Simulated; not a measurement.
# Run report: WSe2, single-point calculation

WSe2 (3 atoms in the cell), computed with DFT PBEsol+D3(BJ), scalar-relativistic, plane waves, PAW, no spin polarisation.

The structure derives from a Materials Project entry. Figures and captions count atoms from 1; the log counts them from 0 in places.

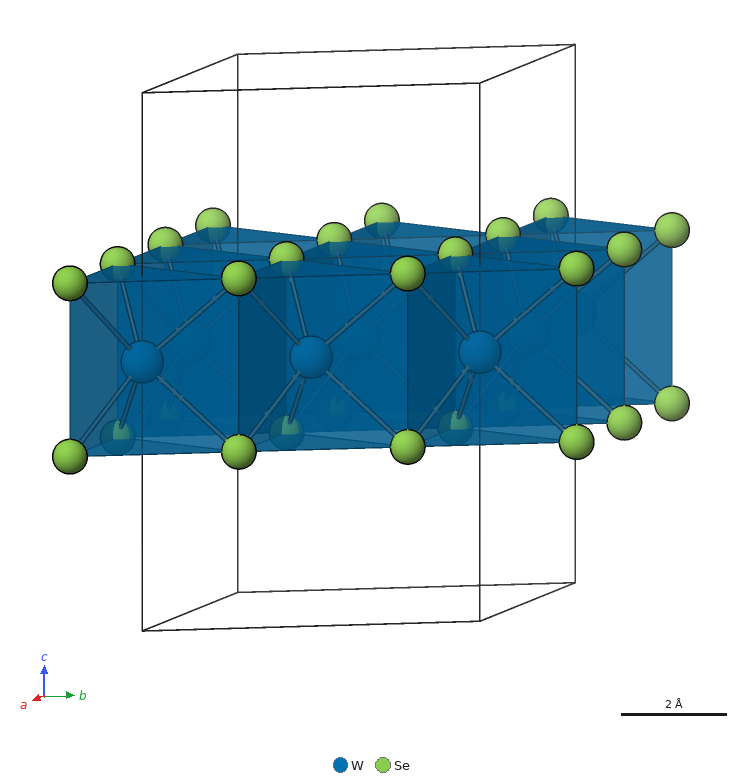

*The structure as given in the input (polyhedral view of the 2 × 2 repeat of the cell, with the vacuum cut short, seen slightly off an axis; polyhedra are completed across the faces of the cell). An atom can appear more than once, as a periodic image.*

Input
```yaml
crystal:
  lattice:
    - [3.3179375931, 0.0, 0.0]
    - [-1.6589687966, 2.8734182438, 0.0]
    - [0.0, 0.0, 16.65814242]
  atoms:
    - { symbol: W, position: [0.0, 0.0, 0.0] }
    - { symbol: Se, position: [0.33333333, 0.66666667, 0.09978652] }
    - { symbol: Se, position: [0.33333333, 0.66666667, 0.90021348] }
basis:
  ecutwfc: 420
kpoints:
  mp_grid: { grid: [6, 6, 1] }
hamiltonian:
  xc: pbesol
  dispersion: d3bj
scf:
  occupations: { method: gaussian, width: 0.1 }
output:
  forces: true
  stress: true
  eigenvalues: true
```

Run on 1 thread of Intel Xeon @ 2.50GHz (Skylake/Cascade Lake), 189 GiB of memory available, shared host.

Command:
```bash
dft run input.yaml --threads 1 --pin off --max-ram 2560MiB --backend cpu --events-out ev --progress --plain --runs-dir out
```

What the program printed
```
Engine: dft, x86_64-unknown-linux-gnu
Pseudopotentials: kind: paw
Pseudopotential: W, paw, valence charge 14, recommended cutoff 420 eV (normal), W.paw
Pseudopotential: Se, paw, valence charge 16, recommended cutoff 420 eV (normal), Se.paw
Functional definition: PBEsol
  exchange = pbesol_x
  correlation = pbesol_c
Crystal: 3 atoms, lattice volume = 158.816 Å³
Basis set: ecut = 420 eV, 3163 PW (Γ), exchange–correlation on 48×48×240 points (8 copies of the dense FFT grid, shifted against one another)
Bands: 28, of which v1, the nominal top of the filled ones, is band 23 counted from 1 (22 counted from 0)
Symmetry: 12 space group operations
Space group: P-6m2 (ITA 187), of the structure as read, at distance tolerance 5.4e-5 Å
k-points: 7 of 36 (time reversal used)
Non-local potential: W, projectors of the file, l = 0: 3, l = 1: 2, l = 2: 2, l = 3: 1
Non-local potential: Se, projectors of the file, l = 0: 2, l = 1: 2, l = 2: 3, l = 3: 1
PAW form: soft (Blöchl's): semilocal exchange-correlation on the pseudo side does not see the compensation charge
PAW frozen core: W, regenerated for the run's functional, and the local potential with it (the file was generated under x = pbe(κ = 0.804, μ = 0.2195149727645171), c = pbe(β = 0.06672455060314922))
PAW frozen core: Se, regenerated for the run's functional, and the local potential with it (the file was generated under x = pbe(κ = 0.804, μ = 0.2195149727645171), c = pbe(β = 0.06672455060314922))
PAW one-centre angular grid: W, 590 points (default); XC on 64 Gauss nodes
PAW one-centre angular grid: Se, 590 points (default); XC on 64 Gauss nodes
Initial density: superposition of atomic densities (neutral atoms: chi_scale 0, normalization atom), corrected by the library's trained network
Initial wavefunctions: pseudopotential atomic-orbital guess
Functional: x = pbesol(κ = 0.804, μ = 0.12345679012345678), c = pbesol(β = 0.046)
SCF iter   1: F=—  HF=-21107.542568 eV  |F-HF|=—  |Δ(HF+E_count)|=         —  Δρ=3.50e-3  dr2=2.60e-2  ethr=1.77e-3  ⟨swp⟩=8.0  Hψ=909  notcnv=0
preconditioner: auto → Resta (q_TF=auto, 2.219 Å⁻¹)  ε∞=3.0  [insulator: Δε(μ)=1.522 eV  Ē_g=8.749 eV  σ=0.100 eV  W_gap=1.00  n_scr=28 (ndim 8)  ℏωp=12.5 eV  f_vac=0.604  D(μ)=0.00/eV (n_scr^D=0)  ε∞_Penn≈3.0  vacuum switching on, ρ_ref=5.6e-3 e/Å³]
SCF iter   2: F=—  HF=-21107.543393 eV  |F-HF|=—  |Δ(HF+E_count)|=   8.26e-4  Δρ=2.17e-3  dr2=9.63e-3  ethr=5.66e-5  ⟨swp⟩=2.1  Hψ=342  notcnv=0  defer=7
SCF iter   3: F=—  HF=-21107.543115 eV  |F-HF|=—  |Δ(HF+E_count)|=   2.79e-4  Δρ=1.21e-3  dr2=1.34e-3  ethr=2.09e-5  ⟨swp⟩=2.0  Hψ=231  notcnv=0
automatic band count: iteration 3 solves 27 bands in place of 28: the levels show a gap, and the empty bands left out lie too high to hold charge; the band table lists the bands solved (type scf.n_extra_bands for more)
SCF iter   4: F=—  HF=-21107.544056 eV  |F-HF|=—  |Δ(HF+E_count)|=   9.42e-4  Δρ=2.90e-4  dr2=6.57e-5  ethr=2.91e-6  ⟨swp⟩=2.0  Hψ=246  notcnv=0
SCF iter   5: F=—  HF=-21107.544083 eV  |F-HF|=—  |Δ(HF+E_count)|=   2.69e-5  Δρ=4.89e-5  dr2=8.97e-6  ethr=1.43e-7  ⟨swp⟩=2.1  Hψ=255  notcnv=0
SCF iter   6: F=—  HF=-21107.544085 eV  |F-HF|=—  |Δ(HF+E_count)|=   1.71e-6  Δρ=1.33e-5  dr2=7.19e-7  ethr=1.95e-8  ⟨swp⟩=2.0  Hψ=242  notcnv=0
SCF iter   7: F=-21107.544085 eV  HF=-21107.544085 eV  |F-HF|=2.03e-8  |Δ(HF+E_count)|=   4.66e-7  Δρ=3.18e-6  dr2=3.44e-8  ethr=2.17e-10  ⟨swp⟩=8.1  Hψ=915  notcnv=0
SCF 1 converged in 7 iterations: F = -21107.544085 eV  dr2 = 3.44e-8
  greatest PAW one-centre occupation: 1.000 electrons in one spin orbital (limit 2), on the Se atom at site 2 (counted from 0), in its partial waves of l = 2
SCF converged after 7 iterations
Free energy (F): -21107.544085 eV
Harris-Foulkes:  -21107.544085 eV  (|F-HF|=2.03e-8)
Internal energy: -21107.544085 eV  (E = F + TS)
E sigma→0 (E₀):  -21107.544085 eV
Fermi energy:    2.348448 eV
--- Per-component energies (eV) ---
  E_band       = -1348.651164
  E_kinetic    = 688.248563
  E_local      = -32088.601855  (includes V_loc(G=0)·N_el)
  E_nonlocal   = -1181.065452
  E_hartree    = 15680.280482
  E_xc         = -472.158093
  E_vxc        = -435.163165  (∫ρ·V_xc dr)
  E_paw        = -12172.302872  (= ΣΔE_a)
  E_vpaw       = 307.398194  (= ΣTr[D̂ρ^β])
  E_aug_tail   = -0.001254  (compensation charges beyond the density's cutoff)
  E_ewald      = 8436.658425
  E_disp       = -0.840722  (pairwise vdW)
  E_core_change = 2.238693  (= ΣΔE_core)
  E_smearing   = -0.000000  (= −TS)
  E_closure    = 0.000000  (closes the sum)
  Σ components = -21107.544085   (vs F -21107.544085, Δ=0.00e0)
--- Forces (eV/Å), atoms counted from 1 ---
  atom   1  W      0.00000000    -0.00000000     0.00000000
  atom   2  Se     0.00000000     0.00000000    -0.18644811
  atom   3  Se    -0.00000000     0.00000000     0.18644811
  max |Σ_I F_I| component: 4.63e-18 eV/Å
--- Stress (GPa, compression-positive) ---
       -2.287279       0.000000      -0.000000
        0.000000      -2.287279       0.000000
       -0.000000       0.000000      -0.646432
  P = ⅓ Tr σ = -1.7403 GPa (-17.403 kbar)
--- Band table (eV; the first three rows and the last of 7) ---
  k-point 0: bands = ["-72.3449", "-45.9335", "-45.9335", "-45.9330", "-45.9330", "-45.8998", "-45.8998", "-45.8986", "-45.8986", "-45.8859", "-45.8836", "-36.6134", "-36.4991", "-36.4991", "-13.1511", "-11.8628", "-4.5590", "-0.8111", "-0.8111", "-0.4961", "0.3195", "0.3195", "1.3241", "4.5205", "4.5205", "4.7276", "4.7276"]
  k-point 1: bands = ["-72.3426", "-45.9333", "-45.9331", "-45.9325", "-45.9320", "-45.9000", "-45.9000", "-45.8992", "-45.8987", "-45.8855", "-45.8831", "-36.6021", "-36.5537", "-36.5118", "-12.7578", "-11.6706", "-4.0655", "-1.8660", "-1.3245", "-0.4365", "-0.2593", "0.3083", "1.0879", "3.7411", "4.0966", "4.2859", "5.1154"]
  k-point 2: bands = ["-72.3380", "-45.9335", "-45.9329", "-45.9304", "-45.9300", "-45.9004", "-45.9004", "-45.9003", "-45.8989", "-45.8846", "-45.8821", "-36.6611", "-36.5795", "-36.5370", "-11.8194", "-11.2235", "-3.8657", "-2.8211", "-2.7218", "-1.0916", "-0.2860", "0.3118", "0.3882", "3.7722", "3.8609", "4.8142", "5.8242"]
  k-point 6: bands = ["-72.3346", "-45.9319", "-45.9308", "-45.9306", "-45.9305", "-45.9016", "-45.9007", "-45.8997", "-45.8996", "-45.8840", "-45.8814", "-36.6617", "-36.6359", "-36.5626", "-10.9355", "-10.7916", "-3.7655", "-3.6465", "-2.7584", "-2.1420", "-1.6583", "-0.6869", "1.5896", "3.1073", "4.4721", "5.1075", "6.5052"]
```

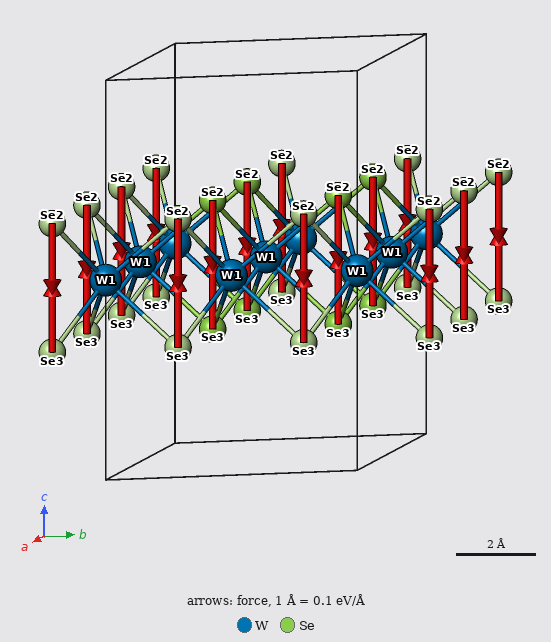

*Forces on the atoms as red arrows (ball-and-stick view of the 2 × 2 repeat of the cell, with the vacuum cut short, seen slightly off an axis; neighbours outside the cell are drawn fainter; atoms are numbered from 1 in the order of the input).*

The largest act on Se2, Se3 (0.19 eV/Å). The geometry is not a stationary point of this energy.

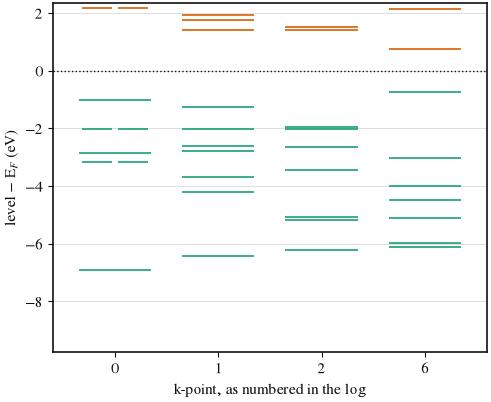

*Kohn–Sham levels near the Fermi level (dotted) at the few k-points that the log prints; levels within 0.02 eV of each other stand side by side.*

Among these points the highest filled and lowest empty levels are 1.52 eV apart, which is the gap on the mesh.

Results in brief

```tsv
quantity	value
outcome	converged
space group (tolerance 0.01 Å)	P-6m2 (187)
electrons treated	46
free energy	−21107.5441 eV
Fermi energy	2.348 eV
gap on the k-point mesh	1.52 eV
pressure	−1.74 GPa
largest force (length of the vector)	0.186 eV/Å
wall time	5.4 s
peak memory	0.38 GiB
```

Notes

Spin–orbit coupling is left out, which matters for W.
